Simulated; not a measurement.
**AlPN+ (triplet): the correlation ladder, cc-pVDZ**

How much of the correlation energy of AlPN+ (triplet) does each wave-function method recover here?

Method: cc-pVDZ, core rule «outside noble gas», up to 11 orbitals frozen; program: unnamed code, Gaussian basis.

Plan: UHF; CCSD(T) on ROHF; CCSD(T) on UHF; BCCD(T) on ROHF; CISD; CCSDT(Q) on ROHF; CCSDT(Q) on UHF.

43 further runs of the same task are left out: 17 for a known fault of the program, 10 that didn't finish, 16 set aside as unsound or not needed.

**1. The system**

The geometry is a PBE0/def2-TZVP stationary point (not a proven minimum) of the parent state, kept for this charge and spin.

3 atoms, charge 1, spin multiplicity 3.

Atoms are counted from 1 here; the program's logs count them from 0.

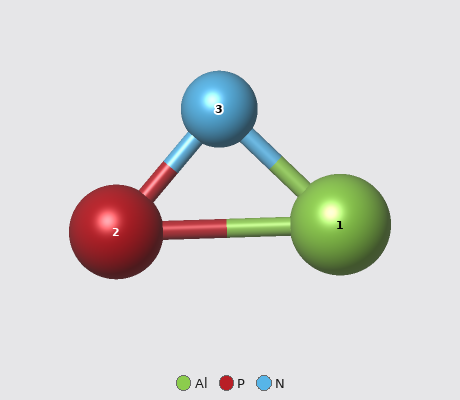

The geometry (aluminium green, phosphorus red, nitrogen blue); atoms are numbered from 1 in the order of the file.

In the tables R marks a restricted open-shell determinant and U an unrestricted one; energies count from the table's Hartree-Fock row.

**2. UHF**

Contents of in.yaml:

```yaml
crystal:
  periodic: [false, false, false]
  atoms:
    - {symbol: Al, position_ang: [0.000000, 0.253448, 1.254324]}
    - {symbol: P, position_ang: [0.000000, 0.237157, -1.105408]}
    - {symbol: N, position_ang: [0.000000, -1.012664, 0.028204]}
basis:
  gaussian: {orbitals: cc-pVDZ}
total_charge: 1
magnetization: {spin_polarized: true, initial_magnetization: 2}
hamiltonian: {xc: hf}
output: {orbitals: {seedname: orbitals}}
```

Command:

```console
$ dft run in.yaml --threads 1 --pin off --events-out ev --progress --plain --max-ram 2393MiB
```

Output:

```text
Functional definition: HF
  name "HF"
  cite "Fock, Z. Phys. 61, 126 (1930) doi:10.1007/BF01340294"
  parent pbe
  exchange = exact_x
  correlation = 0
510 factors; integrals over basis functions are off by at most 9.7e-4 eV
mean field evaluation 1: about -17314.2506 eV, gradient 4.7e1 eV
mean field evaluation 2: about -17314.2585 eV, gradient 4.7e1 eV
mean field evaluation 4: about -17325.7382 eV, gradient 6.5e0 eV
mean field evaluation 8: about -17326.7017 eV, gradient 9.1e-1 eV
mean field evaluation 16: about -17326.9024 eV, gradient 6.7e-5 eV
mean field evaluation 32: about -17327.4458 eV, gradient 2.1e0 eV
mean field evaluation 64: about -17321.1437 eV, gradient 1.1e1 eV
mean field evaluation 96: about -17325.0943 eV, gradient 1.2e1 eV
mean field evaluation 128: about -17322.6297 eV, gradient 2.1e1 eV
mean field evaluation 160: about -17321.7915 eV, gradient 8.1e0 eV
mean field evaluation 192: about -17320.3316 eV, gradient 2.4e1 eV
mean field evaluation 224: about -17321.1139 eV, gradient 2.2e1 eV
mean field evaluation 256: about -17324.2848 eV, gradient 4.8e0 eV
mean field evaluation 288: about -17326.9024 eV, gradient 8.8e-3 eV
mean field -17327.90217290 eV, -636.7886595801 hartree, gradient 3.0e-5 eV, S^2 2.314084; 3 other end points of the search recorded, 0 dependent functions left out
reference -17327.90217290 eV, -636.7886595801 hartree; 18, 16 occupied and 32, 34 virtual orbitals, 510 factors
Total energy: -17327.90217290 eV, -636.7886595801 hartree
```

It took 2.5 s on 1 thread of Arm Neoverse V1, shared host.

From the report: ⟨S²⟩ of the determinant 2.314 (pure triplet: 2.00).

**3. CCSD(T) on ROHF**

Changes to in.yaml since step 2:

```diff
@@ -9,4 +9,3 @@
 total_charge: 1
-magnetization: {spin_polarized: true, initial_magnetization: 2}
-hamiltonian: {xc: hf}
-output: {orbitals: {seedname: orbitals}}
+magnetization: {spin_polarized: false, initial_magnetization: 2}
+correlation: {method: ccsd_t, electrons: outside_noble_gas}
```

The command is unchanged.

Output, cut to the lines that bear on the results:

```text
Functional definition: HF
  name "HF"
  cite "Fock, Z. Phys. 61, 126 (1930) doi:10.1007/BF01340294"
  parent pbe
[...]
510 factors; integrals over basis functions are off by at most 9.7e-4 eV
[...]
mean field -17327.53937391 eV, -636.7753269632 hartree, gradient 1.7e-6 eV, S^2 2.000000; 7 other end points of the search recorded, 0 dependent functions left out
[...]
determinant -17327.53937391 eV, -636.7753269632 hartree, with singles and doubles -17336.17819944 eV, -637.0927979456 hartree
determinant -17326.33620063 eV, -636.7311111607 hartree, with singles and doubles -17334.97124129 eV, -637.0484430518 hartree
determinant -17324.75829087 eV, -636.6731240464 hartree, with singles and doubles -17332.44462549 eV, -636.9555916340 hartree
determinant -17324.50429334 eV, -636.6637898094 hartree, with singles and doubles -17332.61573579 eV, -636.9618798214 hartree
11 core orbitals not correlated: weight in the atoms' cores, before any rotation towards them, 1.000 or more for the frozen orbitals, at most 0.000 for the correlated occupied ones
reference -17327.53937391 eV, -636.7753269632 hartree; 7, 5 occupied and 32, 34 virtual orbitals, 510 factors
second order -8.37938902 eV of doubles, -0.13733081 eV of singles
cycle   1  -8.63753371 eV  change    1.3e-3 eV  update   1.3e-3
[...]
cycle   9  -8.63791026 eV  change   -3.4e-8 eV  update   2.2e-6
perturbative correction -0.49608588 eV, -0.0182308200 hartree
Total energy: -17336.67337005 eV, -637.1109951302 hartree
```

Wall time 7 s (1 thread of Arm Neoverse V1, shared host).

From the report: correlation -9.1340 eV; T1 0.027; largest double amplitude 0.11.

**4. CCSD(T) on UHF**

Changes to in.yaml since step 3:

```diff
@@ -9,3 +9,3 @@
 total_charge: 1
-magnetization: {spin_polarized: false, initial_magnetization: 2}
+magnetization: {spin_polarized: true, initial_magnetization: 2}
 correlation: {method: ccsd_t, electrons: outside_noble_gas}
```

Launched as before.

Output, cut to the lines that bear on the results:

```text
Functional definition: HF
  name "HF"
  cite "Fock, Z. Phys. 61, 126 (1930) doi:10.1007/BF01340294"
  parent pbe
[...]
510 factors; integrals over basis functions are off by at most 9.7e-4 eV
[...]
mean field -17327.90217290 eV, -636.7886595801 hartree, gradient 2.4e-6 eV, S^2 2.314083; 19 other end points of the search recorded, 0 dependent functions left out
determinant -17327.90217290 eV, -636.7886595801 hartree, with singles and doubles -17336.18172309 eV, -637.0929274375 hartree
determinant -17327.79751486 eV, -636.7848134680 hartree, with singles and doubles -17336.18247598 eV, -637.0929551059 hartree
determinant -17326.90240879 eV, -636.7519189269 hartree, with singles and doubles -17334.94133559 eV, -637.0473440378 hartree
determinant -17326.58565193 eV, -636.7402783270 hartree, with singles and doubles -17334.89417959 eV, -637.0456110866 hartree
[...]
determinant -17324.89419426 eV, -636.6781184040 hartree, with singles and doubles -17332.52010170 eV, -636.9583653335 hartree
determinant -17324.73983397 eV, -636.6724457680 hartree, with singles and doubles -17332.59359992 eV, -636.9610663432 hartree
determinant -17327.90217290 eV, -636.7886595801 hartree, with singles and doubles -17336.19251096 eV, -637.0933238845 hartree
determinant -17327.79751486 eV, -636.7848134680 hartree, with singles and doubles -17336.18949350 eV, -637.0932129948 hartree
11 core orbitals not correlated: weight in the atoms' cores, before any rotation towards them, 1.000 or more for the frozen orbitals, at most 0.000 for the correlated occupied ones
reference -17327.79751486 eV, -636.7848134680 hartree; 7, 5 occupied and 32, 34 virtual orbitals, 510 factors
second order -7.62706033 eV of doubles, -0.00000000 eV of singles
cycle   1  -8.39198094 eV  change   -2.3e-6 eV  update   2.8e-6
perturbative correction -0.46221890 eV, -0.0169862312 hartree
Total energy: -17336.65171470 eV, -637.1101993106 hartree
```

It took 15 s on 1 thread of Arm Neoverse V1, shared host.

From the report: ⟨S²⟩ of the determinant 2.252 (pure triplet: 2.00); correlation -8.8542 eV; T1 0.062; largest double amplitude 0.10.

**5. BCCD(T) on ROHF**

Changes to in.yaml since step 4:

```diff
@@ -9,3 +9,3 @@
 total_charge: 1
-magnetization: {spin_polarized: true, initial_magnetization: 2}
-correlation: {method: ccsd_t, electrons: outside_noble_gas}
+magnetization: {spin_polarized: false, initial_magnetization: 2}
+correlation: {method: bccd_t, electrons: outside_noble_gas}
```

Same command.

Output, cut to the lines that bear on the results:

```text
Functional definition: HF
  name "HF"
  cite "Fock, Z. Phys. 61, 126 (1930) doi:10.1007/BF01340294"
  parent pbe
[...]
510 factors; integrals over basis functions are off by at most 9.7e-4 eV
[...]
mean field -17327.53937391 eV, -636.7753269632 hartree, gradient 1.7e-6 eV, S^2 2.000000; 7 other end points of the search recorded, 0 dependent functions left out
[...]
determinant -17327.53937391 eV, -636.7753269632 hartree, with singles and doubles -17336.17819944 eV, -637.0927979456 hartree
determinant -17326.33620063 eV, -636.7311111607 hartree, with singles and doubles -17334.97124129 eV, -637.0484430518 hartree
determinant -17324.75829087 eV, -636.6731240464 hartree, with singles and doubles -17332.44462549 eV, -636.9555916340 hartree
determinant -17324.50429334 eV, -636.6637898094 hartree, with singles and doubles -17332.61573579 eV, -636.9618798214 hartree
11 core orbitals not correlated: weight in the atoms' cores, before any rotation towards them, 1.000 or more for the frozen orbitals, at most 0.000 for the correlated occupied ones
reference -17327.53937391 eV, -636.7753269632 hartree; 7, 5 occupied and 32, 34 virtual orbitals, 510 factors
second order -8.37938902 eV of doubles, -0.13733081 eV of singles
cycle   1  -8.59971012 eV  change    3.9e-2 eV  update   1.6e-2
[...]
cycle  11  -8.61454523 eV  change   -4.1e-6 eV  update   9.3e-6
perturbative correction -0.52031330 eV, -0.0191211611 hartree
Total energy: -17336.67423244 eV, -637.1110268224 hartree
```

Wall time 7.5 s (1 thread of Arm Neoverse V1, shared host).

From the report: correlation -9.1349 eV; largest double amplitude 0.11.

**6. CISD**

Changes to in.yaml since step 5:

```diff
@@ -10,2 +10,2 @@
 magnetization: {spin_polarized: false, initial_magnetization: 2}
-correlation: {method: bccd_t, electrons: outside_noble_gas}
+correlation: {active_space: {ras: {orbitals: [5, 2, 32], electrons: 12, max_holes: 2, max_particles: 2}, fixed_orbitals: true}}
```

The command is unchanged.

Output:

```text
Functional definition: HF
  name "HF"
  cite "Fock, Z. Phys. 61, 126 (1930) doi:10.1007/BF01340294"
  parent pbe
  exchange = exact_x
  correlation = 0
510 factors; integrals over basis functions are off by at most 9.7e-4 eV
mean field evaluation 1: about -17317.6997 eV, gradient 6.0e1 eV
mean field evaluation 2: about -17317.7077 eV, gradient 6.0e1 eV
mean field evaluation 4: about -17327.1297 eV, gradient 9.8e0 eV
mean field evaluation 8: about -17327.5366 eV, gradient 3.0e-1 eV
mean field evaluation 16: about -17325.4377 eV, gradient 1.2e1 eV
mean field evaluation 32: about -17324.3850 eV, gradient 3.1e0 eV
mean field -17327.53937391 eV, -636.7753269632 hartree, gradient 1.7e-6 eV, S^2 2.000000; 4 other end points of the search recorded, 0 dependent functions left out
reference -17327.53937391 eV, -636.7753269632 hartree; 18, 16 occupied and 32, 34 virtual orbitals, 510 factors
state -17335.34212830 eV, -637.0620728981 hartree
Total energy: -17335.34212830 eV, -637.0620728981 hartree
```

It took 3.2 s on 1 thread of Arm Neoverse V1, shared host.

From the report: 116,355 determinants.

**7. CCSDT(Q) on ROHF**

Changes to in.yaml since step 6:

```diff
@@ -10,2 +10,2 @@
 magnetization: {spin_polarized: false, initial_magnetization: 2}
-correlation: {active_space: {ras: {orbitals: [5, 2, 32], electrons: 12, max_holes: 2, max_particles: 2}, fixed_orbitals: true}}
+correlation: {method: ccsdt_q, electrons: outside_noble_gas}
```

Same command.

Output, cut to the lines that bear on the results:

```text
Functional definition: HF
  name "HF"
  cite "Fock, Z. Phys. 61, 126 (1930) doi:10.1007/BF01340294"
  parent pbe
[...]
964 factors; integrals over basis functions are off by at most 1.8e-7 eV
[...]
mean field -17327.53950867 eV, -636.7753319154 hartree, gradient 1.7e-6 eV, S^2 2.000000; 7 other end points of the search recorded, 0 dependent functions left out
[...]
determinant -17327.53950867 eV, -636.7753319154 hartree, with singles and doubles -17336.17832754 eV, -637.0928026534 hartree
determinant -17326.33633884 eV, -636.7311162397 hartree, with singles and doubles -17334.97137795 eV, -637.0484480739 hartree
determinant -17324.75842426 eV, -636.6731289485 hartree, with singles and doubles -17332.44477219 eV, -636.9555970250 hartree
determinant -17324.50443115 eV, -636.6637948740 hartree, with singles and doubles -17332.61589113 eV, -636.9618855301 hartree
11 core orbitals not correlated: weight in the atoms' cores, before any rotation towards them, 1.000 or more for the frozen orbitals, at most 0.000 for the correlated occupied ones
reference -17327.53950867 eV, -636.7753319154 hartree; 7, 5 occupied and 32, 34 virtual orbitals, 964 factors
second order -8.37939934 eV of doubles, -0.13732954 eV of singles
cycle   1  -8.08884322 eV  change    4.3e-1 eV  update   1.4e-1
[...]
cycle  23  -9.14333081 eV  change    1.8e-7 eV  update   4.5e-7
perturbative correction -0.06805863 eV, -0.0025011084 hartree
Total energy: -17336.75089810 eV, -637.1138442333 hartree
```

It took 45 s on 1 thread of Arm Neoverse V1, shared host; peak memory 0.58 GiB.

From the report: correlation -9.2114 eV; T1 0.029; largest double amplitude 0.13.

**8. CCSDT(Q) on UHF**

Changes to in.yaml since step 7:

```diff
@@ -9,3 +9,3 @@
 total_charge: 1
-magnetization: {spin_polarized: false, initial_magnetization: 2}
+magnetization: {spin_polarized: true, initial_magnetization: 2}
 correlation: {method: ccsdt_q, electrons: outside_noble_gas}
```

Same command.

Output, cut to the lines that bear on the results:

```text
Functional definition: HF
  name "HF"
  cite "Fock, Z. Phys. 61, 126 (1930) doi:10.1007/BF01340294"
  parent pbe
[...]
964 factors; integrals over basis functions are off by at most 1.8e-7 eV
[...]
mean field -17327.90230724 eV, -636.7886645169 hartree, gradient 2.3e-6 eV, S^2 2.314085; 19 other end points of the search recorded, 0 dependent functions left out
determinant -17327.90230724 eV, -636.7886645169 hartree, with singles and doubles -17336.18185162 eV, -637.0929321611 hartree
determinant -17327.79765151 eV, -636.7848184900 hartree, with singles and doubles -17336.18260457 eV, -637.0929598314 hartree
determinant -17326.90255164 eV, -636.7519241762 hartree, with singles and doubles -17334.94147361 eV, -637.0473491097 hartree
determinant -17326.58579129 eV, -636.7402834484 hartree, with singles and doubles -17334.89430480 eV, -637.0456156880 hartree
[...]
determinant -17324.73997281 eV, -636.6724508701 hartree, with singles and doubles -17332.59375537 eV, -636.9610720559 hartree
determinant -17327.90230724 eV, -636.7886645169 hartree, with singles and doubles -17336.19263967 eV, -637.0933286144 hartree
determinant -17327.79765151 eV, -636.7848184900 hartree, with singles and doubles -17336.18962225 eV, -637.0932177262 hartree
11 core orbitals not correlated: weight in the atoms' cores, before any rotation towards them, 1.000 or more for the frozen orbitals, at most 0.000 for the correlated occupied ones
reference -17327.79765151 eV, -636.7848184900 hartree; 7, 5 occupied and 32, 34 virtual orbitals, 964 factors
second order -7.62704684 eV of doubles, -0.00000000 eV of singles
cycle   1  -7.64852550 eV  change   -2.1e-2 eV  update   1.4e-1
[...]
cycle  23  -8.88932339 eV  change    1.8e-7 eV  update   7.6e-7
perturbative correction -0.07012264 eV, -0.0025769593 hartree
Total energy: -17336.75709754 eV, -637.1140720585 hartree
```

It took 52 s on 1 thread of Arm Neoverse V1, shared host; peak memory 0.46 GiB.

From the report: ⟨S²⟩ of the determinant 2.252 (pure triplet: 2.00); correlation -8.9594 eV; T1 0.066; largest double amplitude 0.11.

**9. All levels against the top one**

No level here is safe as a reference; RCCSDT(Q) serves as a yardstick only. Rows without a time come out of other runs: HF, MP2 and CCSD of CCSD(T), CCSDT of CCSDT(Q).

Differences are taken before rounding.

```
   method  energy from the lowest RHF (meV)  from RCCSDT(Q) (meV)   time
      RHF                               0.0               +9211.5       
     RMP2                           -8516.7                +694.8       
     UMP2                           -7885.2               +1326.3       
     CISD                           -7802.8               +1408.8  3.2 s
    RCCSD                           -8637.9                +573.6       
    UCCSD                           -8650.1                +561.4       
 RCCSD(T)                           -9134.0                 +77.5    7 s
 UCCSD(T)                           -9112.3                 +99.2   15 s
  BCCD(T)                           -9134.9                 +76.7  7.5 s
   RCCSDT                           -9143.5                 +68.1       
   UCCSDT                           -9147.6                 +63.9       
RCCSDT(Q)                           -9211.5                     0   45 s
UCCSDT(Q)                           -9217.7                  -6.2   52 s
```

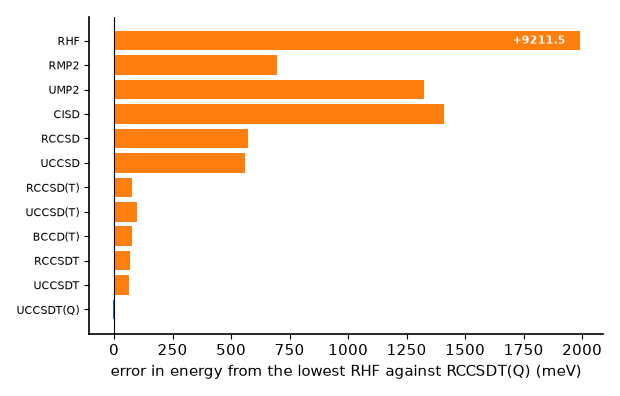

Deviations from RCCSDT(Q), method by method. Bars with a number in them are cut short.

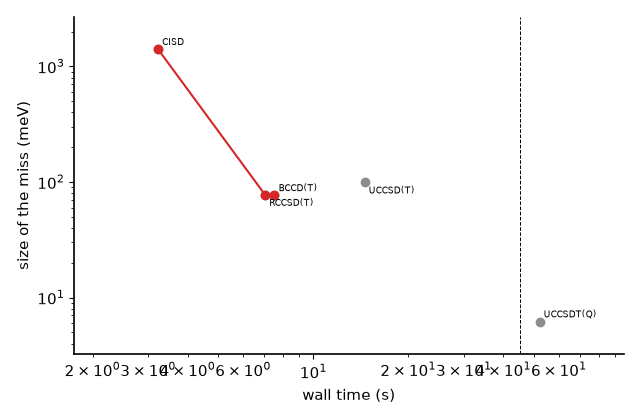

Accuracy for the time spent; red marks the levels that beat every quicker one drawn (of those quicker than the yardstick), and the dashed line is the time of RCCSDT(Q). Times are from a shared host.

Left out of the table: UHF (another determinant or state than the rows shown).

**10. Summary of results**

| quantity | value |
| --- | --- |
| RCCSDT(Q) below the RHF energy | -9.2115 eV |
| RMP2 from RCCSDT(Q) | +694.8 meV |
| UMP2 from RCCSDT(Q) | +1326.3 meV |
| RCCSD from RCCSDT(Q) | +573.6 meV |
| RCCSD(T) from RCCSDT(Q) | +77.5 meV |
| UCCSD(T) from RCCSDT(Q) | +99.2 meV |
| UCCSDT(Q) from RCCSDT(Q) | -6.2 meV |
| T1 diagnostic | 0.027 |

**Reading.** RCCSD(T) lands +77.5 meV from the yardstick (0.8 % of the correlation energy). CCSD(T) misses by +77.5 meV on the restricted determinant and by +99.2 meV on the unrestricted one; the two need not hold the same state or core. Coupled cluster took another determinant than the lowest Hartree-Fock one. Warnings: spin contamination; coupled cluster took another determinant than the lowest.
